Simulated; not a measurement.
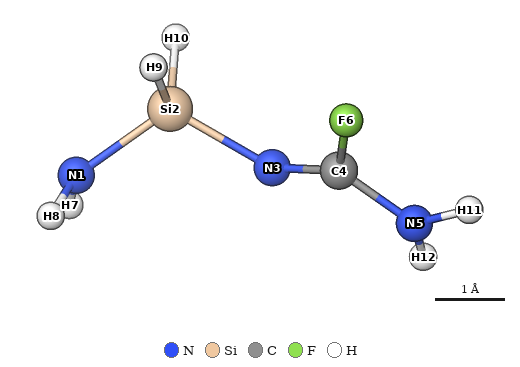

**Figure 1.** The starting structure (ball-and-stick view, seen at a tilt; atoms are numbered from 1 in the order of the input). Bond lengths as drawn: C–F 1.36 Å, C–N 1.24 to 1.35 Å, H–N 1.00 to 1.01 Å, H–Si 1.48 to 1.49 Å and N–Si 1.71 to 1.72 Å.

## CH₆FN₃Si: molecular dynamics (part 1 of 2)

System: CH₆FN₃Si.
Method: RKS BLYP-d4/6-31G*.

The geometry comes from this level: PBE0-D4/def2-TZVP. Figures and captions count atoms from 1; the log counts them from 0 in places.

## Input
```yaml
crystal:
  periodic: [false, false, false]
  atoms:
    - {symbol: N, position_ang: [1.533360, -1.356973, -1.552593]}
    - {symbol: Si, position_ang: [0.713911, -1.206640, -0.055553]}
    - {symbol: N, position_ang: [-0.483519, 0.032614, -0.040258]}
    - {symbol: C, position_ang: [-0.740387, 0.941405, 0.766093]}
    - {symbol: N, position_ang: [-1.672298, 1.911054, 0.641382]}
    - {symbol: F, position_ang: [-0.077155, 1.130115, 1.938327]}
    - {symbol: H, position_ang: [1.022643, -1.615403, -2.381765]}
    - {symbol: H, position_ang: [2.273845, -0.711958, -1.776914]}
    - {symbol: H, position_ang: [1.767422, -0.977821, 0.968043]}
    - {symbol: H, position_ang: [-0.008154, -2.479585, 0.190712]}
    - {symbol: H, position_ang: [-1.917792, 2.463849, 1.441830]}
    - {symbol: H, position_ang: [-2.334978, 1.814141, -0.105305]}
basis:
  gaussian: {orbitals: "6-31G*"}
hamiltonian: {xc: {name: BLYP}, dispersion: d4}
md: {timestep: 0.5 fs, n_steps: 20, ensemble: nvt_nose_hoover, temperature: 1500, initial_velocities: maxwell_boltzmann, seed: 227}
```

Run as:
```bash
dft run in.yaml --threads 4 --pin off --events-out ev --progress --plain --max-ram 10444MiB
```

## Log
```
Functional definition: BLYP
  name "BLYP"
  cite "Becke, Phys. Rev. A 38, 3098 (1988) doi:10.1103/PhysRevA.38.3098"
  cite "Lee, Yang & Parr, Phys. Rev. B 37, 785 (1988) doi:10.1103/PhysRevB.37.785"
  parameter beta = 0.0042
  parameter a = 0.04918
  parameter b = 0.132
  parameter c = 0.2533
  parameter d = 0.349
  exchange = b88_x(beta = beta)
  correlation = lyp_c(a = a, b = b, c = c, d = d)
1301 factors; their error is unknown
mean field evaluation 1: about -16178.7294 eV, gradient 9.8e1 eV
mean field evaluation 2: about -16124.4993 eV, gradient 1.7e2 eV
mean field evaluation 4: about -16196.7074 eV, gradient 1.8e1 eV
mean field evaluation 8: about -16197.3570 eV, gradient 1.8e-1 eV
mean field evaluation 16: about -16197.2741 eV, gradient 7.5e-4 eV
mean field -16197.27413842 eV, -595.2388456802 hartree, gradient 3.3e-5 eV, S^2 0.000000; 0 other end points of the search recorded, 0 dependent functions left out
the calculation of the forces begins
reference -16197.27447178 eV, -595.2388579310 hartree; 28, 28 occupied and 78, 78 virtual orbitals, 1301 factors
md step     0: t =     0.00 fs  T =  1500.0 K  F+E_penalty+E_count = -16197.80849209 eV  E_kin = 1.938900 eV  conserved = -16195.86959211 eV  (31 SCF iters)
these checks for a lower state are left out or cut short: starts, cluster_reference, orbital_swaps, neighbouring_geometries, increment
1301 factors; their error is unknown
mean field -16197.22642657 eV, -595.2370923021 hartree, gradient 9.0e-6 eV, S^2 0.000000; 0 other end points of the search recorded, 0 dependent functions left out
[... from here on the field's lines of each further geometry are left out, up to the last ...]
md step     1: t =     0.50 fs  T =  1462.9 K  F+E_penalty+E_count = -16197.76043271 eV  E_kin = 1.890898 eV  conserved = -16195.86953517 eV  (32 SCF iters, 3 dispersion substeps)
md step     2: t =     1.00 fs  T =  1388.8 K  F+E_penalty+E_count = -16197.66408706 eV  E_kin = 1.795187 eV  conserved = -16195.86890315 eV  (32 SCF iters, 3 dispersion substeps)
md step     3: t =     1.50 fs  T =  1285.8 K  F+E_penalty+E_count = -16197.53001791 eV  E_kin = 1.662086 eV  conserved = -16195.86794374 eV  (33 SCF iters, 3 dispersion substeps)
md step     4: t =     2.00 fs  T =  1166.0 K  F+E_penalty+E_count = -16197.37403749 eV  E_kin = 1.507193 eV  conserved = -16195.86687634 eV  (33 SCF iters, 3 dispersion substeps)
md step     5: t =     2.50 fs  T =  1042.8 K  F+E_penalty+E_count = -16197.21372491 eV  E_kin = 1.347950 eV  conserved = -16195.86584070 eV  (33 SCF iters, 3 dispersion substeps)
md step     6: t =     3.00 fs  T =   929.3 K  F+E_penalty+E_count = -16197.06603679 eV  E_kin = 1.201206 eV  conserved = -16195.86494605 eV  (33 SCF iters, 3 dispersion substeps)
md step     7: t =     3.50 fs  T =   836.5 K  F+E_penalty+E_count = -16196.94544118 eV  E_kin = 1.081306 eV  conserved = -16195.86431581 eV  (32 SCF iters, 3 dispersion substeps)
md step     8: t =     4.00 fs  T =   772.2 K  F+E_penalty+E_count = -16196.86197294 eV  E_kin = 0.998167 eV  conserved = -16195.86406997 eV  (32 SCF iters, 3 dispersion substeps)
md step     9: t =     4.50 fs  T =   739.2 K  F+E_penalty+E_count = -16196.81943363 eV  E_kin = 0.955531 eV  conserved = -16195.86426799 eV  (32 SCF iters, 3 dispersion substeps)
md step    10: t =     5.00 fs  T =   735.1 K  F+E_penalty+E_count = -16196.81456185 eV  E_kin = 0.950196 eV  conserved = -16195.86485440 eV  (32 SCF iters, 3 dispersion substeps)
md step    11: t =     5.50 fs  T =   752.7 K  F+E_penalty+E_count = -16196.83796235 eV  E_kin = 0.972955 eV  conserved = -16195.86564494 eV  (33 SCF iters, 3 dispersion substeps)
md step    12: t =     6.00 fs  T =   782.5 K  F+E_penalty+E_count = -16196.87700138 eV  E_kin = 1.011453 eV  conserved = -16195.86636419 eV  (33 SCF iters, 3 dispersion substeps)
md step    13: t =     6.50 fs  T =   815.6 K  F+E_penalty+E_count = -16196.92001288 eV  E_kin = 1.054280 eV  conserved = -16195.86675887 eV  (33 SCF iters, 3 dispersion substeps)
md step    14: t =     7.00 fs  T =   846.8 K  F+E_penalty+E_count = -16196.96008353 eV  E_kin = 1.094594 eV  conserved = -16195.86675918 eV  (33 SCF iters, 3 dispersion substeps)
md step    15: t =     7.50 fs  T =   875.0 K  F+E_penalty+E_count = -16196.99604805 eV  E_kin = 1.131013 eV  conserved = -16195.86658042 eV  (33 SCF iters, 3 dispersion substeps)
md step    16: t =     8.00 fs  T =   901.0 K  F+E_penalty+E_count = -16197.02941268 eV  E_kin = 1.164682 eV  conserved = -16195.86658595 eV  (33 SCF iters, 3 dispersion substeps)
md step    17: t =     8.50 fs  T =   924.1 K  F+E_penalty+E_count = -16197.05927234 eV  E_kin = 1.194514 eV  conserved = -16195.86695466 eV  (33 SCF iters, 3 dispersion substeps)
md step    18: t =     9.00 fs  T =   939.9 K  F+E_penalty+E_count = -16197.07985254 eV  E_kin = 1.214921 eV  conserved = -16195.86749978 eV  (33 SCF iters, 3 dispersion substeps)
md step    19: t =     9.50 fs  T =   942.4 K  F+E_penalty+E_count = -16197.08310868 eV  E_kin = 1.218203 eV  conserved = -16195.86787287 eV  (31 SCF iters, 3 dispersion substeps)
the calculation of the forces begins
reference -16196.53659679 eV, -595.2117415252 hartree; 28, 28 occupied and 78, 78 virtual orbitals, 1301 factors
1301 factors; their error is unknown
mean field evaluation 192: about -16196.6218 eV, gradient 6.2e-1 eV
mean field -16196.53625926 eV, -595.2117291214 hartree, gradient 2.3e-5 eV, S^2 0.000000; 1 other end points of the search recorded, 0 dependent functions left out
the calculation of the forces begins
reference -16196.53659679 eV, -595.2117415252 hartree; 28, 28 occupied and 78, 78 virtual orbitals, 1301 factors
md step    20: t =    10.00 fs  T =   927.7 K  F+E_penalty+E_count = -16197.06364287 eV  E_kin = 1.199148 eV  conserved = -16195.86788077 eV  (31 SCF iters, 3 dispersion substeps)
```

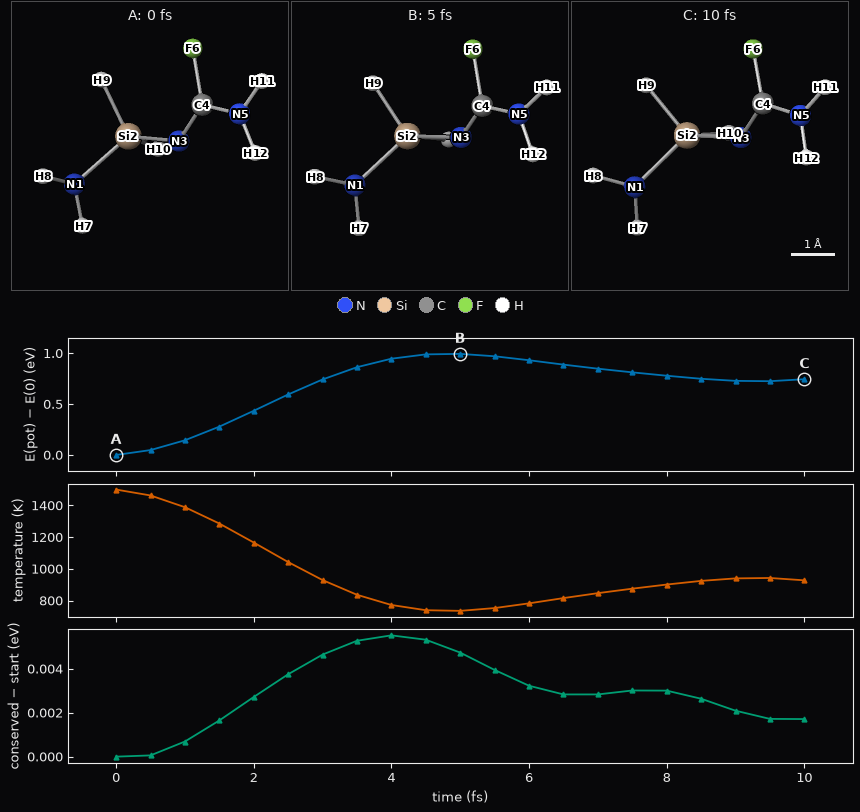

**Figure 2.** Frames of the molecular dynamics (ball-and-stick, seen at a tilt) above the curves, on which the letters mark them. The trajectory kept here has 21 frames over 10 fs. The temperature starts at 1500 K, ranges from 735 to 1500 K and averages 858 K over the second half. The potential energy ends 0.745 eV above its first value. The conserved quantity stays within 0.0055 eV. After an unweighted best fit of the last frame on the first, the root-mean-square displacement is 0.25 Å, and H8 has moved furthest (0.44 Å).

```
Total energy: -16197.06398039 eV, -595.2311225151 hartree
Atom 0 at     1.503383    -1.338381    -1.618994 Å, force     0.177084     0.204682     0.439668 eV/Å
Atom 1 at     0.750426    -1.182621    -0.057783 Å, force     0.481892    -0.255867     0.827113 eV/Å
Atom 2 at    -0.499754    -0.012182     0.062358 Å, force    -0.550269     2.461331    -1.002321 eV/Å
Atom 3 at    -0.749021     1.041220     0.776595 Å, force     1.305421    -4.650376    -1.140456 eV/Å
Atom 4 at    -1.710205     1.943526     0.603691 Å, force    -0.283353     0.368211    -1.291688 eV/Å
Atom 5 at    -0.092485     1.053296     1.943484 Å, force     0.424760     1.750152     2.019699 eV/Å
Atom 6 at     1.128727    -1.771029    -2.435311 Å, force    -0.703645    -0.300838    -0.803396 eV/Å
Atom 7 at     2.516443    -1.261092    -1.715358 Å, force    -0.062469    -0.016734     0.346776 eV/Å
Atom 8 at     2.060459    -1.177870     0.755225 Å, force    -0.558219     0.428884    -0.016497 eV/Å
Atom 9 at    -0.128333    -2.207701     0.576927 Å, force     0.366814    -0.916037    -0.400009 eV/Å
Atom 10 at    -2.052976     2.546299     1.309200 Å, force    -0.355342     0.734223     0.943753 eV/Å
Atom 11 at    -2.178013     1.866776    -0.293766 Å, force    -0.242672     0.192369     0.077359 eV/Å
Dipole moment:    -0.361834     0.558241    -0.203970 e Å
```

## Trajectory as extended XYZ (Å, eV, eV/Å), 21 frames, from step=0 to step=20
```
12
Properties=species:S:1:pos:R:3:forces:R:3 step=0 time_fs=0.0 energy=-16197.80849 temperature=1500.0
N     1.5334   -1.3570   -1.5526    0.2983  -0.3731  -0.0119
Si    0.7139   -1.2066   -0.0556   -0.0982  -0.0920   0.4403
N    -0.4835    0.0326   -0.0403   -0.1016  -0.8966  -1.1744
C    -0.7404    0.9414    0.7661   -0.1518   0.2757   0.2475
N    -1.6723    1.9111    0.6414   -0.2392   0.5496  -0.2371
F    -0.0772    1.1301    1.9383    0.6635   0.1957   1.1784
H     1.0226   -1.6154   -2.3818   -0.3029  -0.1312  -0.4927
H     2.2738   -0.7120   -1.7769    0.4257   0.3812  -0.1456
H     1.7674   -0.9778    0.9680    0.1916  -0.0154   0.1265
H    -0.0082   -2.4796    0.1907   -0.0688  -0.1987   0.0311
H    -1.9178    2.4638    1.4418   -0.1919   0.3211   0.4375
H    -2.3350    1.8141   -0.1053   -0.4247  -0.0161  -0.3994
12
Properties=species:S:1:pos:R:3:forces:R:3 step=1 time_fs=0.5 energy=-16197.76043 temperature=1462.9
N     1.5302   -1.3564   -1.5543    0.8855   0.0903  -0.0477
Si    0.7166   -1.2052   -0.0566   -0.3924  -0.1470   0.5269
N    -0.4868    0.0380   -0.0274    0.3224  -1.9228  -2.0759
C    -0.7415    0.9433    0.7596   -0.1753   0.8557   1.1836
N    -1.6693    1.9083    0.6415   -0.7740   0.7503  -0.7662
F    -0.0787    1.1253    1.9367    0.6755   0.2739   1.2423
H     1.0321   -1.6248   -2.3824   -0.4005  -0.1764  -0.6690
H     2.3051   -0.7275   -1.7837   -0.1357  -0.0824   0.0534
H     1.7811   -0.9928    0.9533    0.2214   0.0350   0.1792
H    -0.0290   -2.4741    0.2223    0.0797  -0.0204  -0.0757
H    -1.9379    2.4716    1.4203   -0.1039   0.4018   0.7344
H    -2.3339    1.8226   -0.1119   -0.2027  -0.0580  -0.2853
12
Properties=species:S:1:pos:R:3:forces:R:3 step=2 time_fs=1.0 energy=-16197.66409 temperature=1388.8
N     1.5272   -1.3558   -1.5561    1.4094   0.4674  -0.1550
Si    0.7193   -1.2037   -0.0575   -0.6699  -0.2033   0.6308
N    -0.4900    0.0431   -0.0149    0.7509  -2.9924  -3.0007
C    -0.7426    0.9454    0.7533   -0.2076   1.4769   2.1323
N    -1.6665    1.9057    0.6415   -1.3472   1.0336  -1.2006
F    -0.0802    1.1205    1.9351    0.6875   0.3560   1.3079
H     1.0406   -1.6346   -2.3847   -0.4480  -0.1991  -0.7623
H     2.3359   -0.7432   -1.7903   -0.6817  -0.4762   0.2402
H     1.7953   -1.0077    0.9389    0.2396   0.0812   0.2213
H    -0.0496   -2.4687    0.2538    0.2288   0.1480  -0.1850
H    -1.9582    2.4803    1.4006    0.0063   0.4137   0.9225
H    -2.3333    1.8310   -0.1192    0.0319  -0.1057  -0.1514
12
Properties=species:S:1:pos:R:3:forces:R:3 step=3 time_fs=1.5 energy=-16197.53002 temperature=1285.8
N     1.5245   -1.3551   -1.5579    1.8100   0.7212  -0.3353
Si    0.7219   -1.2023   -0.0585   -0.9197  -0.2552   0.7481
N    -0.4931    0.0477   -0.0030    1.1671  -4.0590  -3.9093
C    -0.7437    0.9477    0.7475   -0.2370   2.0979   3.0513
N    -1.6639    1.9033    0.6413   -1.9418   1.4101  -1.5037
F    -0.0816    1.1158    1.9338    0.6991   0.4420   1.3756
H     1.0481   -1.6449   -2.3888   -0.4399  -0.1911  -0.7546
H     2.3652   -0.7601   -1.7964   -1.1572  -0.7712   0.4000
H     1.8101   -1.0223    0.9251    0.2440   0.1228   0.2510
H    -0.0697   -2.4630    0.2848    0.3725   0.2977  -0.2934
H    -1.9786    2.4900    1.3831    0.1482   0.3434   0.9908
H    -2.3327    1.8391   -0.1268    0.2548  -0.1586  -0.0205
12
Properties=species:S:1:pos:R:3:forces:R:3 step=4 time_fs=2.0 energy=-16197.37404 temperature=1166.0
N     1.5220   -1.3542   -1.5597    2.0620   0.8446  -0.5807
Si    0.7245   -1.2008   -0.0593   -1.1336  -0.2997   0.8741
N    -0.4959    0.0515    0.0083    1.5515  -5.0634  -4.7542
C    -0.7449    0.9505    0.7422   -0.2485   2.6654   3.8924
N    -1.6616    1.9011    0.6409   -2.5366   1.8690  -1.6690
F    -0.0830    1.1111    1.9326    0.7094   0.5319   1.4447
H     1.0545   -1.6557   -2.3947   -0.3810  -0.1491  -0.6458
H     2.3917   -0.7788   -1.8015   -1.5323  -0.9627   0.5265
H     1.8255   -1.0367    0.9119    0.2336   0.1599   0.2677
H    -0.0889   -2.4565    0.3151    0.5064   0.4226  -0.3977
H    -1.9986    2.5005    1.3679    0.3225   0.1956   0.9526
H    -2.3314    1.8468   -0.1345    0.4466  -0.2142   0.0893
12
Properties=species:S:1:pos:R:3:forces:R:3 step=5 time_fs=2.5 energy=-16197.21372 temperature=1042.8
N     1.5199   -1.3533   -1.5617    2.1663   0.8489  -0.8711
Si    0.7269   -1.1995   -0.0601   -1.3058  -0.3356   1.0038
N    -0.4985    0.0545    0.0188    1.8828  -5.9383  -5.4851
C    -0.7461    0.9538    0.7378   -0.2257   3.1192   4.6059
N    -1.6597    1.8993    0.6401   -3.1050   2.3804  -1.7145
F    -0.0842    1.1064    1.9316    0.7174   0.6253   1.5142
H     1.0600   -1.6668   -2.4021   -0.2847  -0.0764  -0.4526
H     2.4145   -0.7998   -1.8054   -1.7940  -1.0589   0.6184
H     1.8414   -1.0507    0.8993    0.2082   0.1926   0.2713
H    -0.1069   -2.4490    0.3444    0.6271   0.5196  -0.4952
H    -2.0178    2.5114    1.3550    0.5196  -0.0078   0.8393
H    -2.3290    1.8541   -0.1420    0.5939  -0.2690   0.1656
```

Run time: the run behind this (12 atoms in its input) needed 12 s of wall time on 4 threads of AMD EPYC 9R45. The host was shared with other jobs. The program was a development build.
